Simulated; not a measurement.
## Bi_C (0) in a 36-atom cell of Be2C (Fm-3m)

How does the lattice of Be2C (Fm-3m) respond to Bi_C at charge 0, and which states lie at the filling edge? The model is a cell of 36 host atoms with 1 C taken out and 1 Bi put in.

Method: plane-wave PAW DFT, LDA; relaxation and single points of a defect supercell.

### 1. The structure

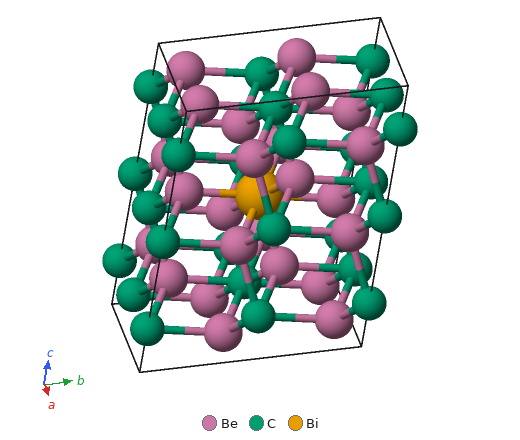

Start, viewed slightly off an axis; beryllium pink, carbon teal, bismuth orange. Some periodic images of atoms are drawn too.

The cell holds 36 atoms: 24 Be, 11 C and 1 Bi. Cell: a = 6.035 Å, b = 6.035 Å, c = 9.053 Å, α = 60.0°, β = 60.0°, γ = 60.0°. It derives from Be2C (space group Fm-3m). Nearest the centre at fractional (0.500, 0.500, 0.667): Bi36 at 0.00 Å, Be26 at 1.85 Å, Be4 at 1.85 Å, Be7 at 1.85 Å, Be17 at 1.85 Å, Be22 at 1.85 Å, Be35 at 1.85 Å, Be13 at 1.85 Å.

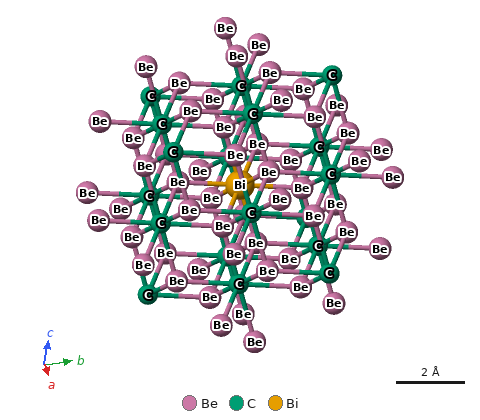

The atoms within 5 Å of the centre.

As a file:

```xyz
36
Lattice="0.0000 4.2677 4.2677 4.2677 0.0000 4.2677 6.4016 6.4016 0.0000" Properties=species:S:1:pos:R:3 pbc="T T T"
Be    3.2008    3.2008    3.2008
Be    1.0669    1.0669    1.0669
C     0.0000    0.0000    0.0000
Be    5.3347    5.3347    3.2008
Be    3.2008    3.2008    1.0669
C     2.1339    2.1339    0.0000
Be    7.4685    7.4685    3.2008
Be    5.3347    5.3347    1.0669
C     4.2677    4.2677    0.0000
Be    5.3347    3.2008    5.3347
Be    3.2008    1.0669    3.2008
C     2.1339    0.0000    2.1339
Be    7.4685    5.3347    5.3347
Be    5.3347    3.2008    3.2008
C     4.2677    2.1339    2.1339
Be    9.6024    7.4685    5.3347
Be    7.4685    5.3347    3.2008
C     6.4016    4.2677    2.1339
Be    3.2008    5.3347    5.3347
Be    1.0669    3.2008    3.2008
C     0.0000    2.1339    2.1339
Be    5.3347    7.4685    5.3347
Be    3.2008    5.3347    3.2008
C     2.1339    4.2677    2.1339
Be    7.4685    9.6024    5.3347
Be    5.3347    7.4685    3.2008
C     4.2677    6.4016    2.1339
Be    5.3347    5.3347    7.4685
Be    3.2008    3.2008    5.3347
C     2.1339    2.1339    4.2677
Be    7.4685    7.4685    7.4685
Be    5.3347    5.3347    5.3347
C     4.2677    4.2677    4.2677
Be    9.6024    9.6024    7.4685
Be    7.4685    7.4685    5.3347
Bi    6.4016    6.4016    4.2677
```

The host's dielectric constants go in as inputs: 6.91 for the electrons alone, 13.69 with the ions, computed on the host (DFPT, PBEsol, on the LDA cell), and a cell off the functional's own equilibrium shifts the ionic part.

The cell's shortest repeat is 6.0 Å.

The total moment is held at 1 μB.

### 2. Geometry, LDA

Each atom starts 0.03 Å or so off its site in a random direction: a symmetric start keeps its symmetry, and would miss off-centre moves and Jahn–Teller distortions. Forces are taken on a 2×2×2 shifted mesh. The electron count is odd, so at least one spin is unpaired; this run locks the moment at 1 μB.

File q0_M1.relax/input.yaml:

```yaml
crystal:
  lattice:
    - [0.0, 2.13386034, 2.13386034]
    - [2.13386034, 0.0, 2.13386034]
    - [2.13386034, 2.13386034, 0.0]
  atoms:
    - { symbol: Be, position: [0.75, 0.75, 0.75] }
    - { symbol: Be, position: [0.25, 0.25, 0.25] }
    - { symbol: C, position: [0.0, 0.0, 0.0] }
  supercell: [2, 2, 3]
  defects: [{ substitution: { at: 35, symbol: Bi } }]
basis:
  ecutwfc: 420
  xc_grid: 2
hamiltonian:
  xc: lda
  pseudopotentials: { kind: paw, paw: { folder: soft_1 }, xc_functional: pbe }
kpoints:
  mp_grid: { grid: [2, 2, 2], shift: [0.5, 0.5, 0.5] }
magnetization:
  spin_polarized: true
  initial_magnetization: 1
  spin_locking: { lock_magnetization: hard }
scf:
  occupations: { method: fixed }
  max_iter: 80
output:
  forces: true
  charged_corrections: { epsilon: 6.91, static_epsilon: 13.69 }
relax:
  f_tol: 0.02
  max_steps: 80
  random_displacement: { amplitude: 0.03, seed: 7128 }
checkpoint:
  write: "../q0_M1.relax.run"
  compress: false
  write_wavefunctions: true
  write_every: 100000
```

On the command line:

```console
$ dft run input.yaml --threads 4 --pin off --max-ram 15073MiB --backend cpu --events-out ev --progress --plain --runs-dir out
```

Numbers of over 12 decimals in the logs are rounded to 6 here.

Log:

```text
[... repeated set-up lines and file paths are left out, and long positions are rounded to six places ...]
Engine: dft, aarch64-unknown-linux-gnu
Pseudopotentials: kind: paw
Pseudopotential: Be, paw, valence charge 2, recommended cutoff 420 eV (normal), soft_1/Be.paw
Pseudopotential: C, paw, valence charge 4, recommended cutoff 420 eV (normal), soft_1/C.paw
Pseudopotential: Bi, paw, valence charge 15, recommended cutoff 420 eV (normal), soft_1/Bi.paw
Functional definition: SPW92
  exchange = slater_x
  correlation = pw_c
Crystal: 36 atoms, lattice volume = 233.190 Å³
Basis set: ecut = 420 eV, 4543 PW (Γ), exchange–correlation on 90×90×128 points (8 copies of the dense FFT grid, shifted against one another)
Bands: 90, of which v1, the nominal top of the filled ones, is band 54 counted from 1 (53 counted from 0)
Symmetry: 1 space group operations
k-points: 4 of 8 (time reversal used)
Non-local potential: Be, projectors of the file, l = 0: 2, l = 1: 2, l = 2: 1
Non-local potential: C, projectors of the file, l = 0: 2, l = 1: 2, l = 2: 1
Non-local potential: Bi, projectors of the file, l = 0: 2, l = 1: 2, l = 2: 2, l = 3: 1
PAW form: soft (Blöchl's): semilocal exchange-correlation on the pseudo side does not see the compensation charge
PAW frozen core: Be, regenerated for the run's functional, and the local potential with it (the file was generated under x = pbe(κ = 0.804, μ = 0.219515), c = pbe(β = 0.066725))
PAW frozen core: C, regenerated for the run's functional, and the local potential with it (the file was generated under x = pbe(κ = 0.804, μ = 0.219515), c = pbe(β = 0.066725))
PAW frozen core: Bi, regenerated for the run's functional, and the local potential with it (the file was generated under x = pbe(κ = 0.804, μ = 0.219515), c = pbe(β = 0.066725))
PAW one-centre angular grid: Be, 110 points (default); XC on 64 Gauss nodes
PAW one-centre angular grid: C, 110 points (default); XC on 64 Gauss nodes
PAW one-centre angular grid: Bi, 590 points (default); XC on 64 Gauss nodes
Initial density: superposition of atomic densities (chi_scale 0.1, normalization cell, long waves kept (reshape's long-wave potential 0.42 eV rms))
Starting moments: Σ|m| = 1 μB on 36 of 36 sites
Initial wavefunctions: pseudopotential atomic-orbital guess
Functional: x = slater, c = lda
SCF iter   1: F=—  HF=-16873.080819 eV  |F-HF|=—  |Δ(HF+E_count)|=         —  Δρ=4.86e-2 (↑4.74e-2 ↓4.86e-2)  dr2=2.86e1  dr2_m=9.11e-3  M=1.000 μB ∫|m|=1.000 μB  β_m=0.30  ethr=3.10e-3  ⟨swp⟩=7.8  Hψ=3237  notcnv=0  defer=265
preconditioner: auto → Resta (q_TF=auto, 2.396 Å⁻¹)  ε∞=3.8  [insulator: Δε(μ)=0.047 eV  Ē_g=14.236 eV  n_scr=44 (ndim 8)  ℏωp=23.9 eV  f_vac=0.000  ε∞_Penn≈3.8]
spin=Collinear: Resta preconditioning applied to the charge; magnetization (m = ρ↑ − ρ↓) channel mixes plain (no charge-response kernel on spin).
SCF iter   2: F=—  HF=-16867.011829 eV  |F-HF|=—  |Δ(HF+E_count)|=    6.07e0  Δρ=2.82e-2 (↑2.70e-2 ↓2.82e-2)  dr2=9.64e0  dr2_m=4.07e-3  M=1.000 μB ∫|m|=1.000 μB  β_m=0.50  ethr=3.10e-3  ⟨swp⟩=2.4  Hψ=1147  notcnv=0  defer=272
SCF iter   3: F=—  HF=-16864.118026 eV  |F-HF|=—  |Δ(HF+E_count)|=    2.89e0  Δρ=8.05e-3 (↑7.49e-3 ↓8.05e-3)  dr2=5.27e-1  dr2_m=4.18e-4  M=1.000 μB ∫|m|=1.000 μB  β_m=0.71  ethr=3.10e-3  ⟨swp⟩=3.5  Hψ=975  notcnv=0  defer=272
SCF iter   4: F=—  HF=-16863.965745 eV  |F-HF|=—  |Δ(HF+E_count)|=   1.52e-1  Δρ=1.21e-3 (↑1.18e-3 ↓1.21e-3)  dr2=1.48e-2  dr2_m=9.90e-6  M=1.000 μB ∫|m|=1.001 μB  β_m=0.74  ethr=4.93e-4  ⟨swp⟩=4.1  Hψ=1133  notcnv=0  defer=274
SCF iter   5: F=—  HF=-16863.962975 eV  |F-HF|=—  |Δ(HF+E_count)|=   2.77e-3  Δρ=2.86e-4 (↑2.79e-4 ↓2.86e-4)  dr2=6.90e-4  dr2_m=1.35e-6  M=1.000 μB ∫|m|=1.001 μB  β_m=0.86  ethr=1.38e-5  ⟨swp⟩=4.4  Hψ=867  notcnv=0  defer=276
SCF iter   6: F=—  HF=-16863.962982 eV  |F-HF|=—  |Δ(HF+E_count)|=   6.93e-6  Δρ=9.48e-5 (↑9.48e-5 ↓9.36e-5)  dr2=9.67e-5  dr2_m=5.48e-8  M=1.000 μB ∫|m|=1.001 μB  β_m=0.78  ethr=6.45e-7  ⟨swp⟩=2.1  Hψ=978  notcnv=0  defer=276
SCF iter   7: F=-16863.962961 eV  HF=-16863.962963 eV  |F-HF|=1.79e-6  |Δ(HF+E_count)|=   1.94e-5  Δρ=2.18e-5 (↑2.18e-5 ↓2.17e-5)  dr2=3.41e-6  dr2_m=9.93e-9  M=1.000 μB ∫|m|=1.001 μB  ethr=9.35e-9  ⟨swp⟩=4.1  Hψ=2364  notcnv=0
SCF 1 converged in 7 iterations: F = -16863.962961 eV  dr2 = 3.41e-6
  greatest PAW one-centre occupation: 0.989 electrons in one spin orbital (limit 2), on the Bi atom at site 35 (counted from 0), in its partial waves of l = 2
relax step   1: F+E_penalty+E_count = -16863.96296073 eV  Δ(F+E_penalty+E_count) = +0.000e0 eV  max|allowed force component| = 7.261e0 eV/Å  Δτ_max = 0.0000 Å  (7 SCF iters, dr2 threshold 1.00e-5 eV, accepted)
[... the SCF cycles and remarks between the steps are left out from here to the last step ...]
relax step   2: F+E_penalty+E_count = -16873.84176634 eV  Δ(F+E_penalty+E_count) = -9.879e0 eV  max|allowed force component| = 2.635e0 eV/Å  Δτ_max = 0.1969 Å  (6 SCF iters, dr2 threshold 1.00e-4 eV, accepted)
relax step   3: F+E_penalty+E_count = -16875.78607243 eV  Δ(F+E_penalty+E_count) = -1.944e0 eV  max|allowed force component| = 6.228e-1 eV/Å  Δτ_max = 0.2000 Å  (6 SCF iters, dr2 threshold 1.00e-4 eV, accepted)
relax step   4: F+E_penalty+E_count = -16875.88731205 eV  Δ(F+E_penalty+E_count) = -1.012e-1 eV  max|allowed force component| = 1.329e-1 eV/Å  Δτ_max = 0.0420 Å  (5 SCF iters, dr2 threshold 2.42e-5 eV, accepted)
relax step   5: F+E_penalty+E_count = -16875.89342467 eV  Δ(F+E_penalty+E_count) = -6.113e-3 eV  max|allowed force component| = 1.028e-2 eV/Å  Δτ_max = 0.0106 Å  (6 SCF iters, dr2 threshold 1.10e-6 eV, accepted)
iter 1 solved again at ethr=1.40e-12 eV; its pass at ethr=3.10e-3 eV (dr2=1.49e-9 eV) is discarded
SCF iter   1: F=—  HF=-16875.893425 eV  |F-HF|=—  |Δ(HF+E_count)|=         —  Δρ=4.31e-7 (↑4.01e-7 ↓4.31e-7)  dr2=1.51e-9  dr2_m=2.52e-11  M=1.000 μB ∫|m|=1.001 μB  β_m=0.30  ethr=1.40e-12  ⟨swp⟩=2.1  Hψ=2216  notcnv=0  defer=252
SCF iter   2: F=-16875.893425 eV  HF=-16875.893425 eV  |F-HF|=2.07e-10  |Δ(HF+E_count)|=  2.15e-10  Δρ=2.74e-7 (↑2.50e-7 ↓2.74e-7)  dr2=5.12e-10  dr2_m=1.38e-11  M=1.000 μB ∫|m|=1.001 μB  ethr=1.40e-12  ⟨swp⟩=2.0  Hψ=1176  notcnv=0
SCF 6 converged in 2 iterations: F = -16875.893425 eV  dr2 = 5.12e-10
relax step   6: F+E_penalty+E_count = -16875.89342467 eV  Δ(F+E_penalty+E_count) = -4.839e-10 eV  max|allowed force component| = 1.027e-2 eV/Å  Δτ_max = 0.0000 Å  (2 SCF iters, accepted)
NSCF: frozen V_eff on 4 k-points
the band table was solved once a step of the walk had ended and its energy, with any forces and stress, was formed, with the checks that follow a solve (4312 applications of the Hamiltonian). They found nothing against the state; [...]
SCF converged after 2 iterations
Magnetization: 1.0000 μB (54.0000 up, 53.0000 down)
Absolute magnetization: 1.0007 μB (∫|ρ↑−ρ↓|, with the PAW one-centre terms)
Spin contamination: 0.0003 ħ² per cell (⟨S²⟩ above its minimum at these occupations)
Per-site moments (μB) at R_I (Å): [(0.00312252, 0.730879), (0.00487024, 0.749337), (0.019180, 0.734064), [... 33 left out ...]
Free energy (F): -16875.893425 eV
Harris-Foulkes:  -16875.893425 eV  (|F-HF|=2.07e-10)
Internal energy: -16875.893425 eV  (E = F + TS)
E sigma→0 (E₀):  -16875.893425 eV
Fermi energy:    13.562498 (↑ 14.121364, ↓ 12.108707) eV
--- Per-component energies (eV) ---
  E_band       = 344.465910
  E_kinetic    = 1862.564927
  E_local      = -2164.955565  (includes V_loc(G=0)·N_el)
  E_nonlocal   = 781.256628
  E_hartree    = 818.813961
  E_xc         = -1196.576376
  E_vxc        = -1325.503222  (∫ρ·V_xc dr)
  E_paw        = -12690.848600  (= ΣΔE_a)
  E_vpaw       = -446.525311  (= ΣTr[D̂ρ^β])
  E_aug_tail   = 0.000377  (compensation charges beyond the density's cutoff)
  E_ewald      = -4287.562004
  E_core_change = 1.413227  (= ΣΔE_core)
  E_smearing   = -0.000000  (= −TS)
  E_closure    = 0.000000  (closes the sum)
  Σ components = -16875.893425   (vs F -16875.893425, Δ=0.00e0)
--- Forces (eV/Å), atoms counted from 1 ---
  atom   1  Be     0.00325273     0.00465376    -0.00408824
  atom   2  Be     0.00180863     0.00167795     0.00230744
  atom   3  C      0.00029315    -0.00112329     0.00791360
  atom   4  Be    -0.00944406    -0.00997674    -0.00437733
  atom   5  Be     0.00567711     0.00540431    -0.00207654
  atom   6  C      0.00218238    -0.00059778    -0.01025726
  atom   7  Be    -0.00255320    -0.00096180     0.00510530
  atom   8  Be    -0.00328777    -0.00309132     0.00190186
  atom   9  C     -0.00105296     0.00090947     0.00130709
  atom  10  Be    -0.00144112     0.00353854    -0.00043805
  atom  11  Be    -0.00195182     0.00170175     0.00070370
  atom  12  C      0.00936896     0.00162560    -0.00377704
  atom  13  Be    -0.00552580    -0.00018172    -0.00580320
  atom  14  Be    -0.00167035     0.00354584     0.00311415
  atom  15  C     -0.00964692    -0.00238393     0.00573331
  atom  16  Be    -0.00451986     0.00256359    -0.00324963
  atom  17  Be     0.00123705     0.00350287     0.00353552
  atom  18  C      0.00080695     0.00196878     0.00174592
  atom  19  Be     0.00205551    -0.00141260    -0.00086592
  atom  20  Be     0.00260283    -0.00203726     0.00144563
  atom  21  C      0.00233219     0.00958170    -0.00447931
  atom  22  Be    -0.00025936    -0.00431676    -0.00647101
  atom  23  Be     0.00285765    -0.00241056     0.00492878
  atom  24  C     -0.00040613    -0.00984447     0.00387196
  atom  25  Be     0.00311621    -0.00326645    -0.00471441
  atom  26  Be     0.00227367     0.00054511     0.00642695
  atom  27  C     -0.00095610    -0.00116542     0.00175829
  atom  28  Be    -0.00113148    -0.00112830    -0.00343323
  atom  29  Be    -0.00477858    -0.00533538     0.00393169
  atom  30  C      0.00073546     0.00258659    -0.00836607
  atom  31  Be     0.00221241     0.00200468    -0.00195553
  atom  32  Be     0.00330556     0.00258678    -0.00469468
  atom  33  C     -0.00100720    -0.00125021     0.00440489
  atom  34  Be    -0.00532403    -0.00542976     0.00066269
  atom  35  Be     0.01027492     0.00965216     0.00736879
  atom  36  Bi    -0.00143633    -0.00213593     0.00087987
  max |Σ_I F_I| component: 3.10e-7 eV/Å
--- Band table (eV; the first three rows and the last of 8) ---
  k-point 0 ↑: bands = ["-11.0657", "-11.0465", "-11.0455", "-10.8277", [... 82 left out ...] "20.4895", "20.5340", "20.6621", "21.0934"]
  k-point 1 ↑: bands = ["-11.0657", "-11.0465", "-11.0455", "-10.8277", [... 82 left out ...] "20.7905", "20.9496", "21.0139", "21.1064"]
  [... further k-points left out ...]
--- Relaxed structure (6 steps of the walk, 6 accepted, 0 SCFs on fresh bases) ---
  F+E_penalty+E_count = -16875.89342467 eV   max|allowed force component| = 1.027e-2 eV/Å
  atoms:
    - { symbol: Be, position: [0.379524, 0.379205, 0.243248] }
    - { symbol: Be, position: [0.121136, 0.120825, 0.085761] }
    - { symbol: C, position: [-0.001361, -0.001682, 0.001963] }
    - { symbol: Be, position: [0.351879, 0.351555, 0.568842] }
    - { symbol: Be, position: [0.129341, 0.129001, 0.405132] }
    - { symbol: C, position: [0.000588, 0.000233, 0.331491] }
    - { symbol: Be, position: [0.351743, 0.351447, 0.961401] }
    - { symbol: Be, position: [0.117985, 0.117702, 0.761224] }
    - { symbol: C, position: [-0.000466, -0.000723, 0.666766] }
    - { symbol: Be, position: [0.373093, 0.875128, 0.247092] }
    - { symbol: Be, position: [0.123761, 0.625777, 0.086348] }
    - { symbol: C, position: [-0.010334, 0.495925, 0.008752] }
    - { symbol: Be, position: [0.354184, 0.940576, 0.567018] }
    - { symbol: Be, position: [0.126720, 0.632856, 0.409025] }
    - { symbol: C, position: [0.009560, 0.502622, 0.324688] }
    - { symbol: Be, position: [0.366004, 0.872178, 0.924435] }
    - { symbol: Be, position: [0.058417, 0.644633, 0.766430] }
    - { symbol: C, position: [-0.000427, 0.499287, 0.666732] }
    - { symbol: Be, position: [0.875451, 0.372761, 0.247099] }
    - { symbol: Be, position: [0.626104, 0.123439, 0.086341] }
    - { symbol: C, position: [0.496241, -0.010658, 0.008760] }
    - { symbol: Be, position: [0.940898, 0.353919, 0.566977] }
    - { symbol: Be, position: [0.633162, 0.126357, 0.409052] }
    - { symbol: C, position: [0.502974, 0.009216, 0.324688] }
    - { symbol: Be, position: [0.872518, 0.365729, 0.924398] }
    - { symbol: Be, position: [0.644877, 0.058071, 0.766490] }
    - { symbol: C, position: [0.499568, -0.000740, 0.666765] }
    - { symbol: Be, position: [0.878084, 0.877762, 0.247669] }
    - { symbol: Be, position: [0.619709, 0.619369, 0.090198] }
    - { symbol: C, position: [0.500760, 0.500459, 0.003558] }
    - { symbol: Be, position: [0.881168, 0.880874, 0.572275] }
    - { symbol: Be, position: [0.647493, 0.647142, 0.371988] }
    - { symbol: C, position: [0.498469, 0.498122, 0.329878] }
    - { symbol: Be, position: [0.869903, 0.869581, 0.928277] }
    - { symbol: Be, position: [0.647263, 0.646955, 0.764641] }
    - { symbol: Bi, position: [0.499630, 0.499298, 0.666692] }
```

Wall time 24 s (4 threads of Arm Neoverse V2, shared host); peak memory 0.79 GiB.

Relaxation path:

```tsv
step	energy less that of the first step (eV)	largest force component (eV/Å)
1	0.0000	7.2612
2	-9.8788	2.6352
3	-11.8231	0.6228
4	-11.9244	0.1329
5	-11.9305	0.0103
6	-11.9305	0.0103
```

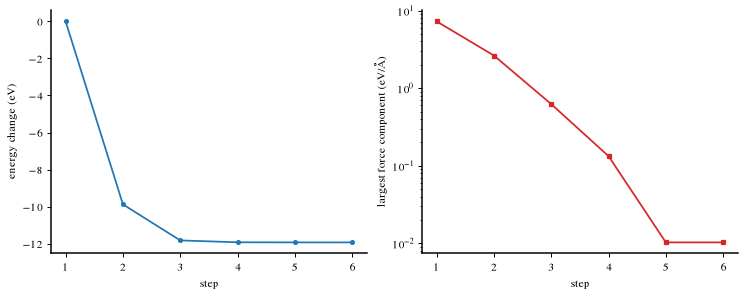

Energy and largest force along the relaxation.

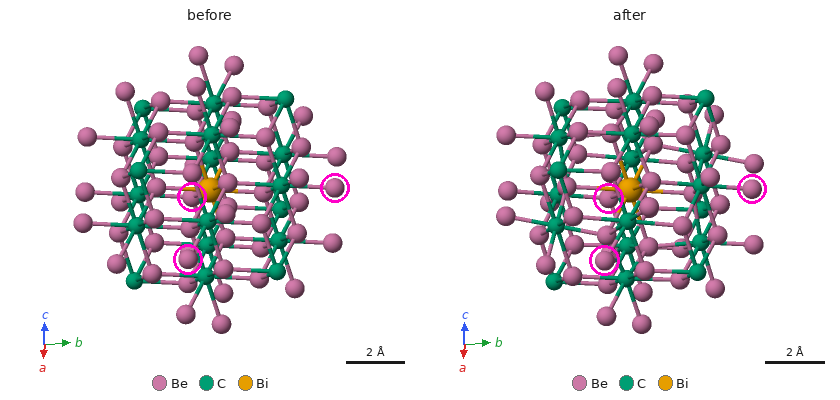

Before and after: the atoms that start within 5 Å of the centre. Be4, which moves most, is ringed if it is among them.

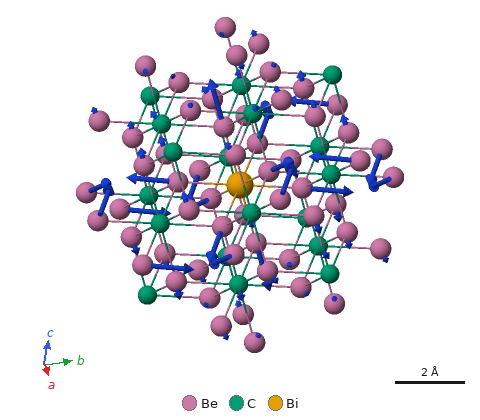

Displacements in the relaxation from the typed sites near the centre, exaggerated, the mean shift taken out; the longest in the cell stands for 0.33 Å.

The atoms that moved most (Å, from the sites as typed, ahead of the random displacement, the mean shift of all atoms taken out):

```tsv
atom	dx	dy	dz	length
Be4	-0.190	-0.190	-0.194	0.332
Be35	0.190	0.190	0.193	0.331
Be32	-0.189	-0.189	0.195	0.331
Be7	0.189	0.188	-0.195	0.330
Be22	-0.192	0.178	0.196	0.327
Be13	0.178	-0.192	0.196	0.327
Be26	-0.177	0.192	-0.196	0.327
Be17	0.192	-0.178	-0.196	0.326
```

The relaxed structure:

```xyz
36
Lattice="0.0000 4.2677 4.2677 4.2677 0.0000 4.2677 6.4016 6.4016 0.0000" Properties=species:S:1:pos:R:3 pbc="T T T"
Be    3.1755    3.1769    3.2380
Be    1.0647    1.0660    1.0326
C     0.0054    0.0068   -0.0130
Be    5.1418    5.1432    3.0021
Be    3.1440    3.1455    1.1025
C     2.1231    2.1246    0.0035
Be    7.6544    7.6556    3.0010
Be    5.3754    5.3766    1.0058
C     4.2653    4.2664   -0.0051
Be    5.3166    3.1740    5.3271
Be    3.2234    1.0809    3.1988
C     2.1725    0.0119    2.0724
Be    7.6439    5.1414    5.5257
Be    5.3193    3.1592    3.2417
C     4.2236    2.1193    2.1859
Be    9.6401    7.4799    5.2842
Be    7.6575    5.1557    3.0004
C     6.3990    4.2663    2.1290
Be    3.1727    5.3180    5.3270
Be    1.0795    3.2248    3.1988
C     0.0106    2.1739    2.0723
Be    5.1400    7.6450    5.5259
Be    3.1578    5.3207    3.2414
C     2.1178    4.2251    2.1859
Be    7.4784    9.6413    5.2845
Be    5.1546    7.6589    3.0000
C     4.2652    6.4004    2.1289
Be    5.3315    5.3329    7.4935
Be    3.2207    3.2222    5.2880
C     2.1586    2.1599    4.2729
Be    7.4228    7.4240    7.5199
Be    5.1431    5.1446    5.5251
C     4.2376    4.2391    4.2532
Be    9.6536    9.6549    7.4236
Be    7.6559    7.6573    5.5234
Bi    6.3987    6.4002    4.2631
```

The largest force component ends at 0.0103 eV/Å, within the tolerance of 0.02 eV/Å. The energy fell by 11.93 eV, counted from the randomly displaced start.

Neighbours of Bi36 at the end:

```tsv
atom	distance (Å)
Be17	2.174
Be26	2.174
Be22	2.175
Be13	2.175
Be32	2.178
Be7	2.178
Be35	2.179
Be4	2.179
```

(Continued in part 2 of 2.)

[Logs are printed without paths, hosts, clocks, repeated set-up lines and the standing remarks that a program may print on its own settings, such as how far it seeks lower states.]

[Hosts, paths, dates, database ids (printed as entryN), source tags and the programs' standing remarks are cut or masked in the printed files.]

[A defect's name tells the site on which it was built; relaxed atoms can leave that site.]

[For some hosts the program warned that the k-mesh of the response run may be too coarse for force constants and the static dielectric constant; such warnings are not shown here.]
